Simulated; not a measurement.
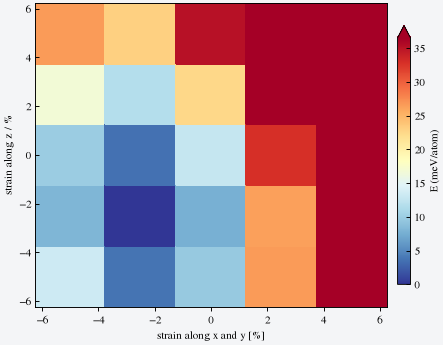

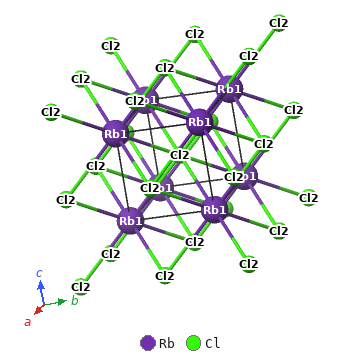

Energy landscape of RbCl (Fm-3m, No. 225; 2 atoms in the cell). The cell is strained homogeneously, by one strain along x and y and another along z, with fractional coordinates fixed (x, y and z along the cube axes). Coordinates scanned: (1) strain along x and y; (2) strain along z. Grid: 5 × 5 points. Points are written as (first, second). All energies are given in meV/atom relative to the lowest grid point. The reference cell is the one listed in the database, not relaxed at this level. Theory: DFT LDA, scalar-relativistic, plane waves, PAW. Settings: cutoff 420 eV, k-mesh 6×6×6, gaussian smearing 0.05 eV, no spin polarisation.

Drawn: one coloured cell a grid point, one colour for all values above the top of the scale. The second picture is the reference structure.

### Describe this landscape.

The lowest grid point is at (−2.5 %, −2.5 %). It is the only kind of minimum in the scanned range. The highest grid point, (5.0 %, 5.0 %), lies 88.8 meV/atom above the lowest. The gap on the k-mesh is 4.8 eV at the lowest point and runs from 4.2 to 5.1 eV over the map.
